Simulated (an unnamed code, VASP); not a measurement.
# ZrSe2 in two plane-wave programs

Wanted: the spread between two codes on one cell, functional and k mesh. The cell comes out of the VASP series on this material, whose earlier steps may have relaxed, scaled or displaced it; both programs get it as it stands.

Calculated with the unnamed code; plane waves, with VASP 6.6.1 beside it; band structure at HSE06.

## Step 1: Starting point

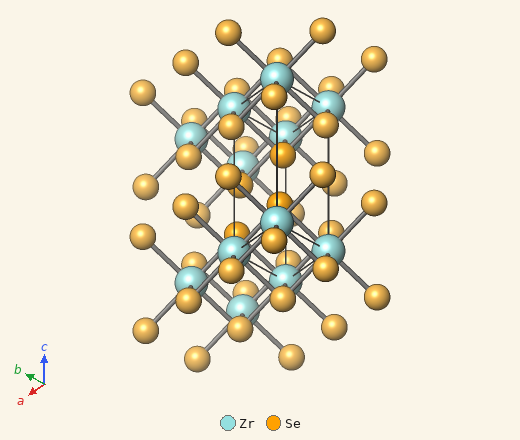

Start, viewed from a free direction; zirconium light teal, selenium orange. 2×1×1 cells are drawn. Some periodic images of atoms are drawn too.

Structure file:

```cif
data_structure
_symmetry_space_group_name_H-M 'P-3m1'
_symmetry_Int_Tables_number 164
_cell_length_a 3.7652
_cell_length_b 3.7652
_cell_length_c 6.1427
_cell_angle_alpha 90.000
_cell_angle_beta 90.000
_cell_angle_gamma 120.000
_cell_volume 75.42
loop_
_atom_site_label
_atom_site_type_symbol
_atom_site_symmetry_multiplicity
_atom_site_Wyckoff_symbol
_atom_site_fract_x
_atom_site_fract_y
_atom_site_fract_z
_atom_site_occupancy
Zr1 Zr 1 a 0.00000 0.00000 0.00000 1
Se1 Se 2 d 0.33333 0.66667 0.25949 1
```

## Step 2: unnamed code: band structure, HSE06

The unnamed code runs on its default PAW (the set named soft_2) files.

The same path points are solved in both programs, so levels can be compared one by one.

The input, input.yaml:

```yaml
crystal:
  lattice:
    - [3.7651855596, 0.0, 0.0]
    - [-1.8825927798, 3.2607463446, 0.0]
    - [0.0, 0.0, 6.1426779831]
  atoms:
    - { symbol: Zr, position: [0.0, 0.0, 0.0] }
    - { symbol: Se, position: [0.3333333333, 0.6666666667, 0.259487462] }
    - { symbol: Se, position: [0.6666666667, 0.3333333333, 0.740512538] }
hamiltonian:
  xc: { exchange: pbe, correlation: pbe, exx: { coeff: 0.25, omega: 0.2 } }
  pseudopotentials: { kind: paw }
kpoints:
  mp_grid: { grid: [4, 4, 3] }
  band_path:
    path:
      - [0.0, 0.0, 0.0]
      - [0.4, 0.0, 0.0]
      - [0.4, 0.2, 0.0]
      - [0.2, 0.2, 0.0]
      - [0.0, 0.0, 0.1]
      - [0.0, 0.0, 0.5]
      - [0.4, 0.0, 0.5]
      - [0.5, 0.0, 0.5]
      - [0.4, 0.2, 0.5]
      - [0.2, 0.2, 0.5]
      - [0.5, 0.0, 0.4]
      - [0.33333, 0.33333, 0.0]
      - [0.33333, 0.33333, 0.5]
    npoints: 1
scf:
  occupations: { method: gaussian, width: 0.05 }
  n_extra_bands: 7
output:
  forces: true
  stress: true
  eigenvalues: true
```

Command:

```bash
dft run input.yaml --threads 4 --pin off --max-ram 9216MiB --backend cpu --events-out ev --progress --plain --runs-dir out
```

Numbers of over 12 decimals in the logs are rounded to 6 here.

The program printed:

```text
Warning: output.stress: scf.convergence.dr2_threshold = 1e-7 eV (the SCF's general default) is looser than the 3e-10 eV advised for a printed stress (1e-10 eV for each atom of the cell: 3). What an SCF threshold leaves in a stress goes as its square root, and in the free energy as the threshold itself, and one threshold admits the most on a small cell: [figures from the program's tests cut] Set scf.convergence.dr2_threshold to 3e-10 eV or tighter. The threshold is an SCF's pass mark: one that does not reach it within its budget of iterations ends unconverged, or closes short of it on a stop that the run arms, and scf.convergence.dr2_threshold's page says what that costs each kind of run
Warning: output.stress: scf.exx.energy_threshold = 1e-6 eV is looser than the 3e-8 eV advised for a stress under a hybrid functional (1e-8 eV for each atom of the cell: 3). Every SCF of the exchange loop can meet its threshold on dr2 while the loop round them stops early: no threshold on dr2 bounds what that leaves in the stress. Set scf.exx.energy_threshold to 3e-8 eV or tighter. The threshold is the loop's pass mark: a loop that does not reach it within its budget of cycles ends unconverged, and scf.exx.energy_threshold's page has the law
scf.n_extra_bands = 7 over 22 filled bands (N_el = 44.0): the run solves 29 bands
Engine: dft, x86_64-unknown-linux-gnu
Pseudopotentials: kind: paw
Pseudopotential: Zr, paw, valence charge 12, recommended cutoff 420 eV (normal), Zr.paw
Pseudopotential: Se, paw, valence charge 16, recommended cutoff 420 eV (normal), Se.paw
Functional definition: unnamed
  parameter a_1 = 0.25
  parameter omega_1 = 0.2/angstrom
  exchange = pbe_x + (-a_1)*pbe_x_sr(omega_1) + a_1*exact_x_sr(omega_1)
  correlation = pbe_c
Crystal: 3 atoms, lattice volume = 75.416 Å³
Basis set: ecut = 420 eV, 1473 PW (Γ), exchange–correlation on 54×54×90 points (8 copies of the dense FFT grid, shifted against one another)
Bands: 29, of which v1, the nominal top of the filled ones, is band 22 counted from 1 (21 counted from 0)
Symmetry: 12 space group operations
Space group: P-3m1 (ITA 164), of the structure as read, at distance tolerance 4.2e-5 Å
k-points: 9 of 48
Non-local potential: Zr, projectors of the file, l = 0: 3, l = 1: 2, l = 2: 2, l = 3: 2
Non-local potential: Se, projectors of the file, l = 0: 2, l = 1: 2, l = 2: 3, l = 3: 1
PAW form: soft (Blöchl's): semilocal exchange-correlation on the pseudo side does not see the compensation charge
PAW frozen core: Zr, regenerated for the run's functional, and the local potential with it (the file was generated under x = pbe(κ = 0.804, μ = 0.219515), c = pbe(β = 0.066725))
PAW frozen core: Se, regenerated for the run's functional, and the local potential with it (the file was generated under x = pbe(κ = 0.804, μ = 0.219515), c = pbe(β = 0.066725))
PAW one-centre angular grid: Zr, 590 points (default); XC on 64 Gauss nodes
PAW one-centre angular grid: Se, 590 points (default); XC on 64 Gauss nodes
Initial density: superposition of atomic densities (neutral atoms: chi_scale 0, normalization atom), corrected by the library's trained network
Initial wavefunctions: pseudopotential atomic-orbital guess
Functional: x = pbe(κ = 0.804, μ = 0.219515), c = pbe(β = 0.066725), warm-up for x = pbe(κ = 0.804, μ = 0.219515) + 0.25 (exact − pbe) at short range (hse, ω = 0.2 Å⁻¹), c = pbe(β = 0.066725)
SCF iter   1: F=—  HF=-15125.925313 eV  |F-HF|=—  |Δ(HF+E_count)|=         —  Δρ=3.13e-3  dr2=1.65e-2  ethr=1.77e-3  ⟨swp⟩=7.1  Hψ=1001  notcnv=0
preconditioner: auto → none  [insulator: Δε(μ)=0.296 eV  Ē_g=9.018 eV  σ=0.050 eV  W_gap=1.00  n_scr=22 (ndim 8)  ℏωp=17.1 eV  f_vac=0.043  D(μ)=0.00/eV (n_scr^D=0)]
SCF iter   2: F=—  HF=-15125.927579 eV  |F-HF|=—  |Δ(HF+E_count)|=   2.27e-3  Δρ=3.17e-3  dr2=2.77e-2  ethr=3.75e-5  ⟨swp⟩=3.8  Hψ=687  notcnv=0
iter 3 solved again at ethr=2.65e-6 eV; its pass at ethr=3.75e-5 eV (dr2=1.17e-3 eV) is discarded
SCF iter   3: F=—  HF=-15125.922926 eV  |F-HF|=—  |Δ(HF+E_count)|=   4.65e-3  Δρ=7.13e-4  dr2=1.18e-3  ethr=2.65e-6  ⟨swp⟩=2.1  Hψ=1072  notcnv=0
SCF iter   4: F=—  HF=-15125.922804 eV  |F-HF|=—  |Δ(HF+E_count)|=   1.22e-4  Δρ=2.61e-4  dr2=4.51e-5  ethr=2.65e-6  ⟨swp⟩=3.0  Hψ=484  notcnv=0
SCF iter   5: F=-15125.922834 eV  HF=-15125.922833 eV  |F-HF|=5.63e-7  |Δ(HF+E_count)|=   2.95e-5  Δρ=6.67e-5  dr2=1.76e-6  ethr=1.03e-7  ⟨swp⟩=3.8  Hψ=563  notcnv=0
SCF 1 stopped early in 5 iterations: F = -15125.922834 eV  dr2 = 1.76e-6
  greatest PAW one-centre occupation: 1.000 electrons in one spin orbital (limit 2), on the Se atom at site 2 (counted from 0), in its partial waves of l = 2
Initial density: handed on by an earlier stage of this run
Initial wavefunctions: those handed on with the density
Functional: x = pbe(κ = 0.804, μ = 0.219515) + 0.25 (exact − pbe) at short range (hse, ω = 0.2 Å⁻¹), c = pbe(β = 0.066725)
[...]
SCF iter   3: F=—  HF=-15131.536630 eV  |F-HF|=—  |Δ(HF+E_count)|=   6.04e-2  Δρ=2.13e-3  dr2=4.04e-3  ethr=4.00e-8  ⟨swp⟩=6.0  Hψ=1238  notcnv=0
SCF iter   4: F=—  HF=-15131.549886 eV  |F-HF|=—  |Δ(HF+E_count)|=   1.33e-2  Δρ=1.37e-3  dr2=1.34e-3  ethr=4.00e-8  ⟨swp⟩=5.0  Hψ=993  notcnv=0
[...]
SCF iter   6: F=—  HF=-15131.549768 eV  |F-HF|=—  |Δ(HF+E_count)|=   2.13e-4  Δρ=1.40e-4  dr2=1.15e-5  ethr=4.00e-8  ⟨swp⟩=4.8  Hψ=649  notcnv=0
SCF iter   7: F=-15131.549767 eV  HF=-15131.549767 eV  |F-HF|=1.62e-7  |Δ(HF+E_count)|=   1.74e-6  Δρ=2.02e-5  dr2=3.10e-6  ethr=1.97e-8  ⟨swp⟩=3.0  Hψ=502  notcnv=0
SCF 2 stopped early in 7 iterations: F = -15131.549767 eV  dr2 = 3.10e-6
  Residual-converged pass: ⟨swp⟩=3.9  Hψ=681  notcnv=0  max |occ|·‖R‖ = 6.5e-6 eV (tolerance 6.7e-6 eV)  dr2=3.11e-6  dr2_onsite=2.28e-8  max |Δocc| = 3.4e-41
hybrid outer 1: dexx = +1.609e-2 eV, tail = 1.25e-4 eV
Exchange kernel: α = 0.2500, screened, ω = 0.2000 Å⁻¹, Wigner–Seitz truncation, v(0) = 1105.9658 eV·Å³, q-mesh 4×4×3, nearest image of the exchange supercell L = 15.06 Å, pair-density grid 18×18×27, without the augmentation charges, whose exchange is taken in its separable form by FFT convolution over the k-point mesh (sized by the pseudopotential files, 24×24×45 at the most), smooth part of the exact exchange by density-matrix convolution
Frozen-core exchange: fock
SCF iter   1: F=—  HF=-15131.550090 eV  |F-HF|=—  |Δ(HF+E_count)|=         —  Δρ=5.10e-5  dr2=1.18e-6  ethr=1.42e-6  ⟨swp⟩=3.7  Hψ=540  notcnv=0
preconditioner: auto → none  [insulator: Δε(μ)=0.889 eV  Ē_g=10.377 eV  σ=0.050 eV  W_gap=1.00  n_scr=22 (ndim 8)  ℏωp=17.1 eV  f_vac=0.046  D(μ)=0.00/eV (n_scr^D=0)]
SCF iter   2: F=—  HF=-15131.550091 eV  |F-HF|=—  |Δ(HF+E_count)|=   1.35e-6  Δρ=2.63e-5  dr2=4.73e-7  ethr=2.37e-9  ⟨swp⟩=4.0  Hψ=773  notcnv=0
SCF iter   3: F=—  HF=-15131.550091 eV  |F-HF|=—  |Δ(HF+E_count)|=   8.09e-8  Δρ=1.11e-5  dr2=1.73e-7  ethr=7.64e-10  ⟨swp⟩=3.0  Hψ=474  notcnv=0
SCF iter   4: F=—  HF=-15131.550092 eV  |F-HF|=—  |Δ(HF+E_count)|=   7.25e-7  Δρ=6.66e-6  dr2=4.14e-8  ethr=8.40e-11  ⟨swp⟩=4.1  Hψ=871  notcnv=0
SCF iter   5: F=—  HF=-15131.550092 eV  |F-HF|=—  |Δ(HF+E_count)|=   9.75e-9  Δρ=1.04e-6  dr2=2.30e-9  ethr=7.45e-11  ⟨swp⟩=3.0  Hψ=493  notcnv=0
SCF iter   6: F=-15131.550092 eV  HF=-15131.550092 eV  |F-HF|=3.27e-10  |Δ(HF+E_count)|=   1.16e-8  Δρ=8.72e-7  dr2=5.10e-10  ethr=1.14e-12  ⟨swp⟩=4.1  Hψ=741  notcnv=0
SCF 3 converged in 6 iterations: F = -15131.550092 eV  dr2 = 5.10e-10
  Residual-converged pass: ⟨swp⟩=2.4  Hψ=463  notcnv=0  max |occ|·‖R‖ = 4.5e-7 eV (tolerance 4.8e-7 eV)  dr2=5.10e-10  dr2_onsite=1.94e-10  max |Δocc| = 7.0e-44
hybrid outer 2: dexx = +1.005e-6 eV, tail = 3.10e-8 eV, Δε = 1.49e-3 eV (about 4.83e-5 eV left of the loop's levels), ΔF = 1.67e-2 eV/Å (tail 2.50e-3)
Exchange kernel: α = 0.2500, screened, ω = 0.2000 Å⁻¹, Wigner–Seitz truncation, v(0) = 1105.9658 eV·Å³, q-mesh 4×4×3, nearest image of the exchange supercell L = 15.06 Å, pair-density grid 18×18×27, without the augmentation charges, whose exchange is taken in its separable form by FFT convolution over the k-point mesh (sized by the pseudopotential files, 24×24×45 at the most), smooth part of the exact exchange by density-matrix convolution
Frozen-core exchange: fock
SCF iter   1: F=—  HF=-15131.550092 eV  |F-HF|=—  |Δ(HF+E_count)|=         —  Δρ=1.96e-6  dr2=1.95e-9  ethr=3.52e-10  ⟨swp⟩=6.1  Hψ=633  notcnv=0
SCF iter   2: F=-15131.550092 eV  HF=-15131.550092 eV  |F-HF|=6.55e-11  |Δ(HF+E_count)|=  2.31e-10  Δρ=4.61e-7  dr2=1.69e-10  ethr=3.11e-12  ⟨swp⟩=4.0  Hψ=712  notcnv=0
SCF 4 converged in 2 iterations: F = -15131.550092 eV  dr2 = 1.69e-10
  Residual-converged pass: ⟨swp⟩=2.9  Hψ=496  notcnv=0  max |occ|·‖R‖ = 4.6e-7 eV (tolerance 4.8e-7 eV)  dr2=1.69e-10  dr2_onsite=6.16e-11  max |Δocc| = 2.8e-46
hybrid outer 3: dexx = +4.838e-10 eV, tail = 4.71e-10 eV, Δε = 4.51e-5 eV (about 9.37e-6 eV left of the loop's levels), ΔF = 8.07e-5 eV/Å (tail 2.54e-4)
NSCF: frozen V_eff on 13 k-points
hybrid SCF converged: 3 outer / 15 inner (+5 warm-up), last move |dexx| = 4.84e-10 eV, tail = 4.71e-10 eV
Stability not checked: this state was not tested for a lower state beside it, because the functional holds exact exchange (a hybrid, or Hartree-Fock), whose exchange loop this test does not read (fock_operator; see scf.lower_state_search)
Free energy (F): -15131.550092 eV
Frozen-core exchange: fock
Harris-Foulkes:  -15131.550092 eV  (|F-HF|=6.55e-11)
Internal energy: -15131.550092 eV  (E = F + TS)
E sigma→0 (E₀):  -15131.550092 eV
Fermi energy:    9.192120 eV
--- Per-component energies (eV) ---
  E_band       = -1002.518215
  E_kinetic    = 568.128555
  E_local      = -5724.672043  (includes V_loc(G=0)·N_el)
  E_nonlocal   = -1116.944367
  E_hartree    = 2708.737364
  E_xc         = -297.717902
  E_vxc        = -310.168695  (∫ρ·V_xc dr)
  E_exx        = -168.727582  (= α·E_x^exact, valence–valence)
  E_paw        = -6681.221021  (= ΣΔE_a)
  E_vpaw       = 501.119697  (= ΣTr[D̂ρ^β])
  E_aug_tail   = -0.001165  (compensation charges beyond the density's cutoff)
  E_ewald      = -4416.595516
  E_core_change = -2.536416  (= ΣΔE_core)
  E_smearing   = -0.000000  (= −TS)
  E_closure    = 0.000000  (closes the sum)
  Σ components = -15131.550092   (vs F -15131.550092, Δ=0.00e0)
--- Forces (eV/Å), atoms counted from 1 ---
  atom   1  Zr     0.00000000    -0.00000000     0.00000000
  atom   2  Se     0.00000000     0.00000000    -0.35020236
  atom   3  Se    -0.00000000    -0.00000000     0.35020236
  max |Σ_I F_I| component: 4.63e-18 eV/Å
--- Stress (GPa, compression-positive) ---
        1.056773       0.000000      -0.000000
       -0.000000       1.056773      -0.000000
       -0.000000      -0.000000      -0.282120
  P = ⅓ Tr σ = 0.6105 GPa (6.105 kbar)
--- Band table (eV; the first three rows and the last of 9) ---
  k-point 0: bands = [... 18 lower, 5.7563, 8.6829, 8.6829, 8.7501, 10.5038, 10.5038, 10.8980, 13.6459, ... 3 higher]
  k-point 1: bands = [... 18 lower, 5.8080, 6.9757, 8.5084, 8.5084, 10.4776, 10.4776, 11.3354, 14.0256, ... 3 higher]
  k-point 2: bands = [... 18 lower, 5.6661, 5.9746, 7.5154, 7.8904, 10.1660, 11.6477, 11.7690, 13.7935, ... 3 higher]
  k-point 8: bands = [... 18 lower, 5.6441, 5.9471, 6.2862, 6.8837, 11.0053, 11.3971, 12.4046, 13.5092, ... 3 higher]
```

The job ended after 22 s (4 threads of Intel Xeon 6975P-C (Granite Rapids), shared host; peak memory 1.1 GiB).

(Continued in part 2 of 2.)

[Lines on the potential files, build, host, timing and source positions are cut from VASP's logs without a mark.]

[Logs are printed without paths, hosts, clocks, repeated set-up lines and the standing remarks that a program may print on its own settings, such as how far it seeks lower states.]

[Hosts, paths, dates, database ids (printed as entryN), source tags and the programs' standing remarks are cut or masked in the printed files.]
